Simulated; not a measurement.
# Simulated XPS, UPS and emission spectra of SnI2O6F2

Aim: the valence spectrum of SnI2O6F2 from He I to hard X-rays, and which orbitals make each feature. Spin–orbit coupling is left out of the bands throughout.

Program: an electronic-structure code. Level of theory: DFT, PBEsol, plane-wave PAW, default files, scalar-relativistic, in the first sound run; inputs show where later runs differ. Results are calculated unless marked as measured.

## Step 1: Set-up

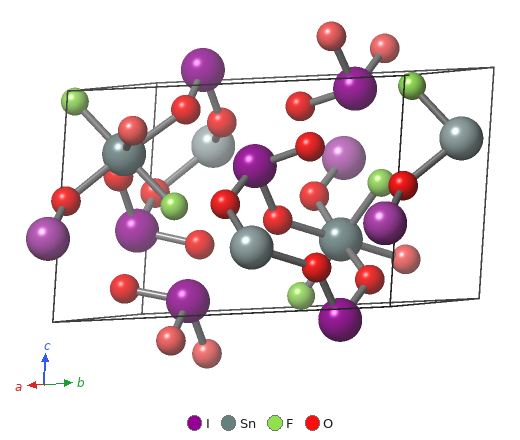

The cell as given, slightly off an axis (iodine purple, tin teal, fluorine green, oxygen red). Some periodic images of atoms are drawn too.

## Step 2: The base run

The base run gives the projected DOS, from which the spectra are built. The DOS is taken on a denser mesh than the density.

input.yaml reads:

```yaml
crystal:
  lattice:
    - [5.436, 0.0, 0.0]
    - [0.0, 9.91, 0.0]
    - [-1.6721850919, 0.0, 6.0543173041]
  atoms:
    - { symbol: I, position: [0.80788, 0.52035, 0.63372] }
    - { symbol: I, position: [0.19212, 0.02035, 0.36628] }
    - { symbol: I, position: [0.58269, 0.74455, 0.94551] }
    - { symbol: I, position: [0.41731, 0.24455, 0.05449] }
    - { symbol: Sn, position: [0.19466, 0.62865, 0.28763] }
    - { symbol: Sn, position: [0.80534, 0.12865, 0.71237] }
    - { symbol: F, position: [0.1011, 0.4967, 0.0487] }
    - { symbol: F, position: [0.8989, 0.9967, 0.9513] }
    - { symbol: F, position: [0.2881, 0.7631, 0.5265] }
    - { symbol: F, position: [0.7119, 0.2631, 0.4735] }
    - { symbol: O, position: [0.5238, 0.5695, 0.8787] }
    - { symbol: O, position: [0.4762, 0.0695, 0.1213] }
    - { symbol: O, position: [0.5338, 0.5268, 0.3901] }
    - { symbol: O, position: [0.4662, 0.0268, 0.6099] }
    - { symbol: O, position: [0.3485, 0.7632, 0.1102] }
    - { symbol: O, position: [0.6515, 0.2632, 0.8898] }
    - { symbol: O, position: [0.8614, 0.7376, 0.1822] }
    - { symbol: O, position: [0.1386, 0.2376, 0.8178] }
    - { symbol: O, position: [0.8615, 0.695, 0.7076] }
    - { symbol: O, position: [0.1385, 0.195, 0.2924] }
    - { symbol: O, position: [0.0485, 0.5033, 0.4782] }
    - { symbol: O, position: [0.9515, 0.0033, 0.5218] }
kpoints:
  mp_grid: { grid: [4, 2, 4] }
  band_path:
    path:
      - [0.0, 0.0, 0.0]
      - [0.0, 0.5, 0.0]
      - [0.0, 0.5, 0.5]
      - [0.0, 0.0, 0.5]
      - [0.0, 0.0, 0.0]
      - [-0.5, 0.0, 0.5]
      - [-0.5, 0.5, 0.5]
      - [0.0, 0.5, 0.0]
      - [-0.5, 0.5, 0.0]
      - [-0.5, 0.0, 0.0]
    npoints: 6
scf:
  occupations: { method: fermi_dirac, width: 0.02 }
  n_extra_bands: 40
hamiltonian:
  xc: pbesol
  pseudopotentials: { kind: paw }
output:
  forces: true
  stress: true
  dos:
    projected:
      site_lists:
        I: [0, 1, 2, 3]
        Sn: [4, 5]
        F: [6, 7, 8, 9]
        O: [10, 11, 12, 13, 14, 15, 16, 17, 18, 19, 20, 21]
    de: 0.05
    e_range: [-36, 12]
    nscf_kmesh: { grid: [8, 4, 6] }
  fatbands: true
  write_density: true
  write_potential: true
  elf: true
  volumetric_format: npy
```

Command:

```bash
$ dft run input.yaml --threads 4 --pin off --max-ram 8192MiB --backend cpu --events-out ev --progress --plain --runs-dir out
```

Numbers of over 12 decimals in the logs are rounded to 6 here.

The log of the run:

```text
scf.n_extra_bands = 40 over 98 filled bands (N_el = 196.0): the run solves 138 bands
Engine: dft, aarch64-unknown-linux-gnu
Pseudopotentials: kind: paw
Pseudopotential: I, paw, valence charge 17, recommended cutoff 420 eV (normal), I.paw
Pseudopotential: Sn, paw, valence charge 14, recommended cutoff 420 eV (normal), Sn.paw
Pseudopotential: F, paw, valence charge 7, recommended cutoff 420 eV (normal), F.paw
Pseudopotential: O, paw, valence charge 6, recommended cutoff 420 eV (normal), O.paw
Functional definition: PBEsol
  exchange = pbesol_x
  correlation = pbesol_c
Crystal: 22 atoms, lattice volume = 326.151 Å³
Basis set: ecut = 420 eV, 6365 PW (Γ), exchange–correlation on 80×144×90 points (8 copies of the dense FFT grid, shifted against one another)
Bands: 138, of which v1, the nominal top of the filled ones, is band 98 counted from 1 (97 counted from 0)
Symmetry: 2 space group operations
Space group: P21 (ITA 4), of the structure as read, at distance tolerance 6.9e-5 Å
k-points: 20 of 32
Non-local potential: I, projectors of the file, l = 0: 2, l = 1: 2, l = 2: 2, l = 3: 2
Non-local potential: Sn, projectors of the file, l = 0: 2, l = 1: 2, l = 2: 2, l = 3: 2
Non-local potential: F, projectors of the file, l = 0: 2, l = 1: 2, l = 2: 1
Non-local potential: O, projectors of the file, l = 0: 2, l = 1: 2, l = 2: 1
PAW form: soft (Blöchl's): semilocal exchange-correlation on the pseudo side does not see the compensation charge
PAW frozen core: I, regenerated for the run's functional, and the local potential with it (the file was generated under x = pbe(κ = 0.804, μ = 0.219515), c = pbe(β = 0.066725))
PAW frozen core: Sn, regenerated for the run's functional, and the local potential with it (the file was generated under x = pbe(κ = 0.804, μ = 0.219515), c = pbe(β = 0.066725))
PAW frozen core: F, regenerated for the run's functional, and the local potential with it (the file was generated under x = pbe(κ = 0.804, μ = 0.219515), c = pbe(β = 0.066725))
PAW frozen core: O, regenerated for the run's functional, and the local potential with it (the file was generated under x = pbe(κ = 0.804, μ = 0.219515), c = pbe(β = 0.066725))
PAW one-centre angular grid: I, 590 points (default); XC on 64 Gauss nodes
PAW one-centre angular grid: Sn, 590 points (default); XC on 64 Gauss nodes
PAW one-centre angular grid: F, 110 points (default); XC on 64 Gauss nodes
PAW one-centre angular grid: O, 110 points (default); XC on 64 Gauss nodes
Initial density: superposition of atomic densities (neutral atoms: chi_scale 0, normalization atom), corrected by the library's trained network
Initial wavefunctions: pseudopotential atomic-orbital guess
Functional: x = pbesol(κ = 0.804, μ = 0.123457), c = pbesol(β = 0.046)
SCF iter   1: F=—  HF=-51541.026349 eV  |F-HF|=—  |Δ(HF+E_count)|=         —  Δρ=1.32e-2  dr2=4.10e-1  ethr=1.77e-3  ⟨swp⟩=7.0  Hψ=13954  notcnv=0  defer=449
preconditioner: auto → Resta (q_TF=auto, 2.506 Å⁻¹)  ε∞=3.0  [insulator: Δε(μ)=3.434 eV  Ē_g=18.182 eV  σ=0.020 eV  W_gap=1.00  n_scr=90 (ndim 8)  ℏωp=25.7 eV  f_vac=0.134  D(μ)=0.00/eV (n_scr^D=0)  ε∞_Penn≈3.0]
SCF iter   2: F=—  HF=-51540.915287 eV  |F-HF|=—  |Δ(HF+E_count)|=   1.11e-1  Δρ=2.70e-3  dr2=1.60e-2  ethr=2.09e-4  ⟨swp⟩=2.9  Hψ=4334  notcnv=0  defer=669
SCF iter   3: F=—  HF=-51540.913234 eV  |F-HF|=—  |Δ(HF+E_count)|=   2.05e-3  Δρ=1.14e-3  dr2=2.85e-3  ethr=8.16e-6  ⟨swp⟩=2.0  Hψ=3401  notcnv=0  defer=669
SCF iter   4: F=—  HF=-51540.913904 eV  |F-HF|=—  |Δ(HF+E_count)|=   6.71e-4  Δρ=4.68e-4  dr2=6.33e-4  ethr=1.45e-6  ⟨swp⟩=2.0  Hψ=3542  notcnv=0  defer=669
SCF iter   5: F=—  HF=-51540.913922 eV  |F-HF|=—  |Δ(HF+E_count)|=   1.81e-5  Δρ=1.77e-4  dr2=1.00e-4  ethr=3.23e-7  ⟨swp⟩=2.0  Hψ=3385  notcnv=0  defer=669
SCF iter   6: F=—  HF=-51540.913858 eV  |F-HF|=—  |Δ(HF+E_count)|=   6.45e-5  Δρ=6.54e-5  dr2=1.29e-5  ethr=5.10e-8  ⟨swp⟩=2.0  Hψ=3225  notcnv=0  defer=669
SCF iter   7: F=—  HF=-51540.913865 eV  |F-HF|=—  |Δ(HF+E_count)|=   6.71e-6  Δρ=3.17e-5  dr2=2.89e-6  ethr=6.58e-9  ⟨swp⟩=2.0  Hψ=3643  notcnv=0  defer=669
SCF iter   8: F=—  HF=-51540.913866 eV  |F-HF|=—  |Δ(HF+E_count)|=   1.47e-6  Δρ=1.01e-5  dr2=3.39e-7  ethr=1.47e-9  ⟨swp⟩=2.0  Hψ=3090  notcnv=0  defer=669
SCF iter   9: F=—  HF=-51540.913866 eV  |F-HF|=—  |Δ(HF+E_count)|=   2.92e-7  Δρ=6.19e-6  dr2=1.20e-7  ethr=5.10e-11  ⟨swp⟩=20.2  Hψ=24909  notcnv=0
SCF iter  10: F=-51540.913866 eV  HF=-51540.913866 eV  |F-HF|=1.78e-8  |Δ(HF+E_count)|=   2.28e-8  Δρ=1.83e-6  dr2=1.01e-8  ethr=5.10e-11  ⟨swp⟩=8.2  Hψ=14212  notcnv=0
SCF 1 converged in 10 iterations: F = -51540.913866 eV  dr2 = 1.01e-8
  greatest PAW one-centre occupation: 1.000 electrons in one spin orbital (limit 2), on the I atom at site 3 (counted from 0), in its partial waves of l = 2
NSCF: frozen V_eff on 55 k-points
NSCF: frozen V_eff on 78 k-points
SCF converged after 10 iterations
Free energy (F): -51540.913866 eV
Harris-Foulkes:  -51540.913866 eV  (|F-HF|=1.78e-8)
Internal energy: -51540.913866 eV  (E = F + TS)
E sigma→0 (E₀):  -51540.913866 eV
Fermi energy:    6.872588 eV
--- Per-component energies (eV) ---
  E_band       = -2185.372737
  E_kinetic    = 4067.180267
  E_local      = -17736.831366  (includes V_loc(G=0)·N_el)
  E_nonlocal   = 463.878846
  E_hartree    = 8169.028768
  E_xc         = -2445.594807
  E_vxc        = -2223.296047  (∫ρ·V_xc dr)
  E_paw        = -29698.044022  (= ΣΔE_a)
  E_vpaw       = -3094.398781  (= ΣTr[D̂ρ^β])
  E_aug_tail   = 0.037834  (compensation charges beyond the density's cutoff)
  E_ewald      = -14363.380860
  E_core_change = 2.811473  (= ΣΔE_core)
  E_smearing   = -0.000000  (= −TS)
  E_closure    = 0.000000  (closes the sum)
  Σ components = -51540.913866   (vs F -51540.913866, Δ=0.00e0)
--- Forces (eV/Å), atoms counted from 1 ---
  atom   1  I     -0.14535592    -0.68634156     0.84186364
  atom   2  I      0.14535592    -0.68634156    -0.84186364
  atom   3  I      0.04411154     0.50710638    -0.99824316
  atom   4  I     -0.04411154     0.50710638     0.99824316
  atom   5  Sn     0.06045425     0.03145021    -0.00656491
  atom   6  Sn    -0.06045425     0.03145021     0.00656491
  atom   7  F     -0.03862711    -0.32508680    -0.33578270
  atom   8  F      0.03862711    -0.32508680     0.33578270
  atom   9  F      0.07216120     0.27714420     0.28528029
  atom  10  F     -0.07216120     0.27714420    -0.28528029
  atom  11  O     -0.03119870    -0.64642282    -0.14191293
  atom  12  O      0.03119870    -0.64642282     0.14191293
  atom  13  O     -0.28199219     0.10051095    -0.50337733
  atom  14  O      0.28199219     0.10051095     0.50337733
  atom  15  O     -0.19021976     0.13636732     0.10525457
  atom  16  O      0.19021976     0.13636732    -0.10525457
  atom  17  O      0.39118635     0.01659004     0.69966895
  atom  18  O     -0.39118635     0.01659004    -0.69966895
  atom  19  O     -0.05856908     0.73607043     0.11166010
  atom  20  O      0.05856908     0.73607043    -0.11166010
  atom  21  O      0.20057559    -0.14738107    -0.08757191
  atom  22  O     -0.20057559    -0.14738107     0.08757191
  max |Σ_I F_I| component: 1.45e-5 eV/Å
--- Stress (GPa, compression-positive) ---
        2.867715      -0.000000       0.918693
       -0.000000       3.654888      -0.000000
        0.918694      -0.000000       3.036092
  P = ⅓ Tr σ = 3.1862 GPa (31.862 kbar)
--- Band table (eV; the first three rows and the last of 20) ---
  k-point 0: bands = [... 94 lower, 4.8896, 4.9258, 4.9877, 4.9965, 9.1719, 9.3710, 9.4899, 9.5310, ... 36 higher]
  k-point 1: bands = [... 94 lower, 4.8099, 4.8689, 5.0197, 5.0487, 8.9177, 9.1534, 9.5671, 9.8266, ... 36 higher]
  k-point 2: bands = [... 94 lower, 4.7957, 4.8028, 5.0521, 5.0657, 8.6146, 8.8059, 9.6933, 9.7558, ... 36 higher]
  k-point 19: bands = [... 94 lower, 4.8760, 4.8760, 4.9607, 4.9607, 9.6843, 9.6843, 9.8805, 9.8805, ... 36 higher]
```

The job ended after 4.7 min (4 threads of Arm Neoverse V2, shared host; peak memory 2.9 GiB; 19 min of CPU time).

The column dr2 measures how far the density is from self-consistency, as an energy; F and HF (Harris–Foulkes) agree once it is small.

Numbers from this step:

* free energy: -51540.9139 eV
* Fermi energy: 6.873 eV
* symmetry operations: 2
* pressure: 3.186 GPa
* gap on the k-mesh: 3.515 eV
* zero of energy: valence-band maximum
* share of occupied states in no projected shell: 0.0098 of the occupied states in the window
* gap on the path: 3.515 eV
* least direct gap on the path: 3.549 eV
* valence top on path: 0 eV

The electronic bands at the labelled points (eV, zero at the valence-band maximum; v1 is the highest filled band, c1 the lowest empty one):

| point | v4 | v3 | v2 | v1 | c1 | c2 | c3 | c4 |
| --- | --- | --- | --- | --- | --- | --- | --- | --- |
| Γ | -0.21 | -0.17 | -0.11 | -0.10 | 4.07 | 4.27 | 4.39 | 4.43 |
| Z | -0.21 | -0.21 | -0.10 | -0.10 | 4.22 | 4.22 | 4.41 | 4.41 |
| D | -0.28 | -0.28 | -0.04 | -0.04 | 3.59 | 3.59 | 4.63 | 4.63 |
| B | -0.30 | -0.30 | -0.05 | -0.03 | 3.52 | 3.71 | 4.59 | 4.66 |
| Γ | -0.21 | -0.17 | -0.11 | -0.10 | 4.07 | 4.27 | 4.39 | 4.43 |
| A | -0.28 | -0.17 | -0.15 | -0.12 | 4.57 | 4.66 | 4.71 | 4.73 |
| E | -0.22 | -0.22 | -0.14 | -0.14 | 4.58 | 4.58 | 4.78 | 4.78 |
| Z | -0.21 | -0.21 | -0.10 | -0.10 | 4.22 | 4.22 | 4.41 | 4.41 |
| C2 | -0.25 | -0.25 | -0.04 | -0.04 | 3.71 | 3.71 | 4.62 | 4.62 |
| Y2 | -0.29 | -0.22 | -0.07 | -0.04 | 3.73 | 3.75 | 4.58 | 4.67 |

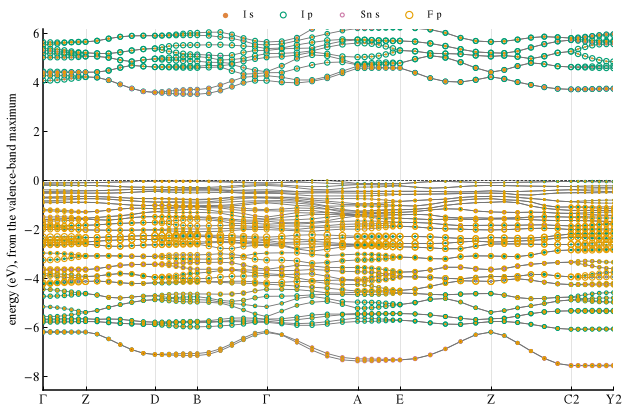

Electronic bands along the path; dots are coloured as in the legend, and their area grows with the weight.

The DOS has structure finer than the step of the table below, so its rows give means over 2 eV, whole bins alone (the curve runs from -23.6 to 13.6 eV). Peaks (eV: height): total -22.1: 40, -21.3: 40, -19.6: 105, -17.2: 41.0; O 2p -1.2: 20.3, -0.8: 27.1, -0.5: 35.7, -0.1: 30.0; F 2p -3.9: 6.34, -2.3: 14.0, -2.0: 8.88, -1.8: 8.44; I 5p -17.2: 5.51, -5.8: 5.22, 4.9: 5.89, 5.9: 6.20; O 2s -19.9: 4.01, -17.2: 31.5, -16.4: 12.2.

Table of DOS by E, zero at the valence-band maximum; means over each step; 7 of 11 lines; values in states/eV/cell:

| E (eV) | total | O 2p | F 2p | I 5p | O 2s | I 5s | Sn 5p |
| --- | --- | --- | --- | --- | --- | --- | --- |
| -22 | 4.00 | 0.00477 | 0.0286 | 0.0203 | 0.0130 | 0.0177 | 0.195 |
| -20 | 12.3 | 0.249 | 0.0155 | 0.196 | 2.11 | 1.12 | 0.106 |
| -18 | 5.77 | 0.144 | 0.0133 | 0.555 | 3.38 | 0.230 | 0.176 |
| -16 | 3.92 | 0.0930 | 0.00388 | 0.417 | 3.00 | 0.0147 | 0.0410 |
| -14 | 0 | 0 | 0 | 0 | 0 | 0 | 0 |
| -12 | 1.06 | 0.192 | 0.0104 | 0.0494 | 0.284 | 0.448 | 0.0201 |
| -10 | 2.94 | 0.504 | 0.0338 | 0.147 | 0.901 | 1.18 | 0.0673 |
| -8 | 1.29 | 0.550 | 0.182 | 0.181 | 0.0265 | 0.0302 | 0.00612 |
| -6 | 6.03 | 3.12 | 0.414 | 1.61 | 0.295 | 0.105 | 0.273 |
| -4 | 9.87 | 3.90 | 3.08 | 1.64 | 0.607 | 0.0536 | 0.267 |
| -2 | 18.9 | 10.6 | 6.91 | 0.413 | 0.184 | 0.120 | 0.188 |
| 0 | 11.9 | 10.5 | 0.593 | 0.295 | 0.0408 | 0.235 | 0.0323 |
| 2 | 0 | 0 | 0 | 0 | 0 | 0 | 0 |
| 4 | 4.68 | 1.17 | 0.181 | 2.10 | 0.388 | 0.0420 | 0.121 |
| 6 | 7.50 | 2.50 | 0.141 | 3.33 | 0.376 | 0.248 | 0.148 |
| 8 | 1.89 | 0.668 | 0.0628 | 0.494 | 0.0269 | 0.0679 | 0.0754 |
| 10 | 7.09 | 0.562 | 0.169 | 0.125 | 0.140 | 0.0296 | 2.97 |
| 12 | 11.6 | 0.358 | 0.0604 | 0.113 | 0.0775 | 0.0246 | 0.955 |

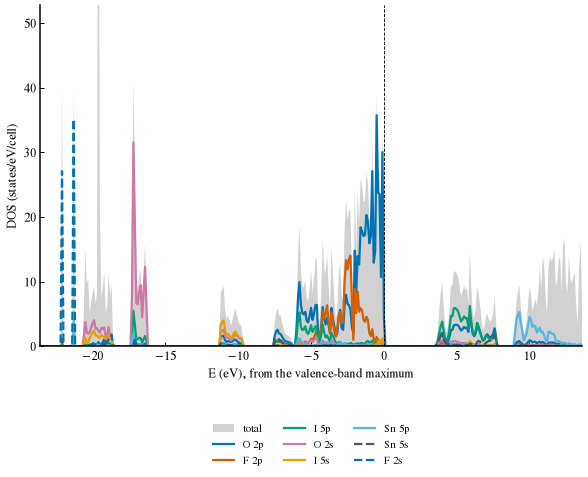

DOS, plotted against E. The peaks of deep states run off the scale.

Simulated valence spectra by photon energy, shown to 13 eV, since a deeper line would dwarf them at some energies; the 100 % can be that line's tail at the edge; this run's widths, added to any smearing of the DOS itself: Gaussian 0.45 eV, Lorentzian 0.05 eV plus 0.05 an eV of depth. The intensity by binding energy, zero at the valence-band maximum; values in % of the maximum within 13 eV:

| binding energy (eV) | 21.2 eV | 40.8 eV | 1486.7 eV | 5414.7 eV |
| --- | --- | --- | --- | --- |
| -1 | 1.14 | 1.20 | 2.28 | 1.26 |
| 0 | 49.4 | 48.8 | 36.5 | 28.9 |
| 1 | 89.8 | 92.4 | 60.4 | 35.2 |
| 2 | 58.1 | 68.2 | 47.7 | 20.6 |
| 3 | 33.3 | 38.9 | 50.5 | 28.9 |
| 4 | 35.2 | 34.9 | 81.4 | 57.3 |
| 5 | 34.2 | 26.9 | 89.1 | 68.5 |
| 6 | 24.0 | 17.6 | 60.8 | 52.2 |
| 7 | 9.67 | 8.53 | 38.0 | 37.5 |
| 8 | 2.08 | 2.08 | 12.9 | 10.8 |
| 9 | 0.607 | 1.18 | 15.6 | 12.9 |
| 10 | - | 4.41 | 76.8 | 73.9 |
| 11 | - | 5.38 | 96.8 | 96.8 |
| 12 | - | 1.12 | 22.2 | 17.2 |

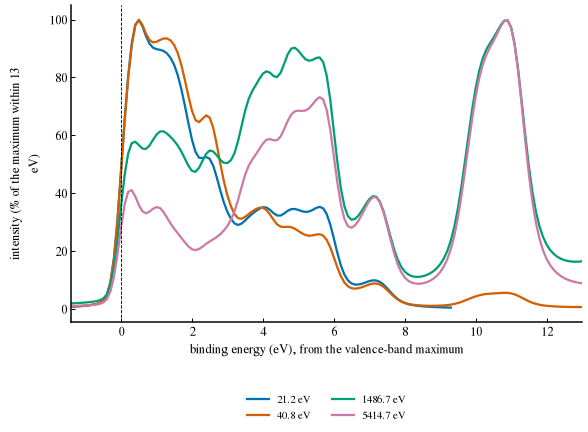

Intensity against binding energy.

Maxima picked by a test of local sharpness, so broad peaks and shoulders can be missing; peaks within 0.45 eV of a curve's cut are left out. Valence peaks, by row:

| photon energy (eV) | binding energy (eV) | height (% of the maximum within 13 eV) | main shell | its share (%) |
| --- | --- | --- | --- | --- |
| 21.2 | 7.116 | 9.942 | O 2p | 62.22 |
| 21.2 | 5.616 | 35.33 | O 2p | 59.28 |
| 21.2 | 4.866 | 34.63 | O 2p | 57.05 |
| 21.2 | 4.016 | 35.24 | O 2p | 47.62 |
| 21.2 | 2.416 | 52.56 | O 2p | 49.77 |
| 21.2 | 0.4662 | 100 | O 2p | 94.21 |
| 40.8 | 19.57 | 17.73 | Sn 4d | 72.39 |
| 40.8 | 17.02 | 11.66 | O 2s | 74.1 |
| 40.8 | 7.166 | 8.869 | O 2p | 70.57 |
| 40.8 | 5.566 | 25.88 | O 2p | 80.93 |
| 40.8 | 3.916 | 35.09 | O 2p | 47.59 |
| 40.8 | 2.416 | 67.02 | F 2p | 59.87 |
| 40.8 | 1.266 | 93.56 | O 2p | 80.53 |
| 40.8 | 0.4662 | 100 | O 2p | 94.33 |
| 1487 | 19.57 | 854.8 | Sn 4d | 85.52 |
| 1487 | 17.02 | 297 | O 2s | 60.68 |
| 1487 | 10.87 | 100 | I 5s | 49.09 |
| 1487 | 7.116 | 39.11 | Sn 5s | 29.56 |
| 1487 | 5.566 | 87.05 | I 5p | 61.39 |
| 1487 | 4.866 | 90.4 | I 5p | 55.19 |
| 1487 | 4.116 | 82.18 | I 5p | 46.74 |
| 1487 | 2.516 | 54.86 | F 2p | 36.52 |
| 1487 | 1.166 | 61.5 | O 2p | 28.74 |
| 1487 | 0.3662 | 57.96 | O 2p | 36.4 |
| 5415 | 19.57 | 288 | Sn 4d | 67.91 |
| 5415 | 17.02 | 134.4 | O 2s | 58.7 |
| 5415 | 10.87 | 100 | I 5s | 73.59 |
| 5415 | 7.116 | 38.82 | Sn 5s | 43.89 |
| 5415 | 5.616 | 73.28 | I 5p | 73.05 |
| 5415 | 4.166 | 58.78 | I 5p | 66.46 |
| 5415 | 1.016 | 35.28 | I 5p | 37.84 |
| 5415 | 0.2662 | 41.35 | I 5s | 58.17 |

The intensity has structure finer than the step of the table below, so its rows give means over 2.5 eV, whole bins alone (the curve runs from -23.6 to 1.41 eV). Peaks (eV: height): F K -2.39: 99.4; F K, E along x -2.49: 150; F K, E along y -3.99: 61.9, -1.89: 69.0; F K, E along z -2.39: 82.8; O K -0.49: 98.8.

Shapes are the site's partial DOS without matrix elements, which overweights lines from ligand s bands. Table of intensity by emission energy less the core level's binding energy, zero at the valence-band maximum; means over each step; 7 of 8 lines; values in % of the unpolarised maximum:

| emission energy less the core level's binding energy (eV) | F K | F K, E along x | F K, E along y | F K, E along z | O K | O K, E along x | O K, E along y |
| --- | --- | --- | --- | --- | --- | --- | --- |
| -20.0 | 0.214 | 0.142 | 0.241 | 0.259 | 0.820 | 0.823 | 0.945 |
| -17.5 | 0.185 | 0.0896 | 0.202 | 0.263 | 0.695 | 0.670 | 0.820 |
| -15.0 | 0.128 | 0.0903 | 0.134 | 0.158 | 0.272 | 0.291 | 0.276 |
| -12.5 | 0.237 | 0.153 | 0.243 | 0.315 | 0.627 | 0.753 | 0.473 |
| -10.0 | 0.637 | 0.306 | 0.635 | 0.971 | 2.16 | 2.88 | 1.33 |
| -7.5 | 2.88 | 0.749 | 3.08 | 4.81 | 3.99 | 5.58 | 2.39 |
| -5.0 | 18.0 | 5.62 | 24.9 | 23.4 | 18.2 | 19.0 | 18.7 |
| -2.5 | 61.5 | 78.0 | 53.9 | 52.5 | 34.4 | 29.8 | 43.0 |
| 0.0 | 11.3 | 13.5 | 10.6 | 9.89 | 45.0 | 45.4 | 38.2 |

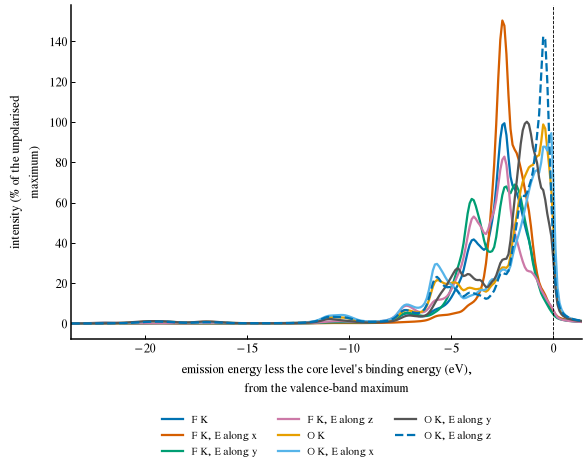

Intensity against emission energy less the core level's binding energy.

Window up to 13.6 eV. Shell moments, by row:

| element | shell | occupied states an atom | centre of occupied part (eV) | rms width of occupied part (eV) | centre up to the window's top (eV) | rms width up to the window's top (eV) |
| --- | --- | --- | --- | --- | --- | --- |
| F | 2s | 1.903 | -20.63 | 3.163 | -19.37 | 6.7 |
| F | 2p | 5.642 | -2.871 | 1.897 | -2.337 | 2.993 |
| I | 5s | 1.778 | -12.86 | 6.138 | -10.8 | 8.382 |
| I | 5p | 2.76 | -7.452 | 5.633 | -0.5049 | 7.695 |
| O | 2s | 1.808 | -15.49 | 4.679 | -13.62 | 7.604 |
| O | 2p | 4.979 | -2.588 | 3.075 | -1.19 | 4.452 |
| Sn | 5s | 0.8526 | -10.1 | 6.025 | -0.9918 | 8.951 |
| Sn | 5p | 1.372 | -10.18 | 7.429 | 5.186 | 9.482 |
| Sn | 4d | 9.992 | -19.43 | 2.039 | -19.41 | 2.131 |

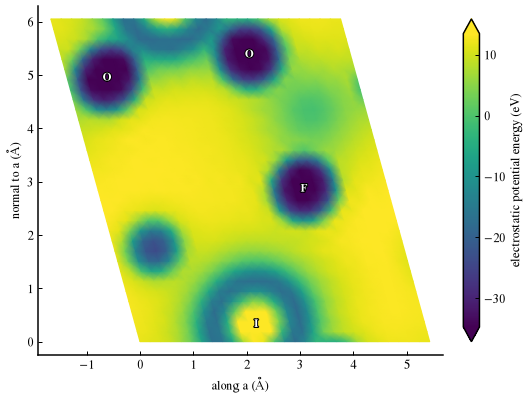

Electrostatic potential energy in the ac plane at fractional y = 0.245, with atoms of I and F and O within 0.2 Å of it. With pseudopotentials it is smooth inside the atoms' cores, unlike the true potential.

(Part 1 of 3 ends here.)

[Logs are printed without paths, hosts, clocks, repeated set-up lines and the standing remarks that a program may print on its own settings, such as how far it seeks lower states.]

[Hosts, paths, dates, database ids (printed as entryN), source tags and the programs' standing remarks are cut or masked in the printed files.]

[Maps of the electrostatic potential energy from the program leave out the sawtooth potential of an applied field or a dipole correction, so their vacuum need not be flat; work functions include it.]

[Peak lists hold at most the 14 tallest peaks of each spectrum; further lines can be left out.]
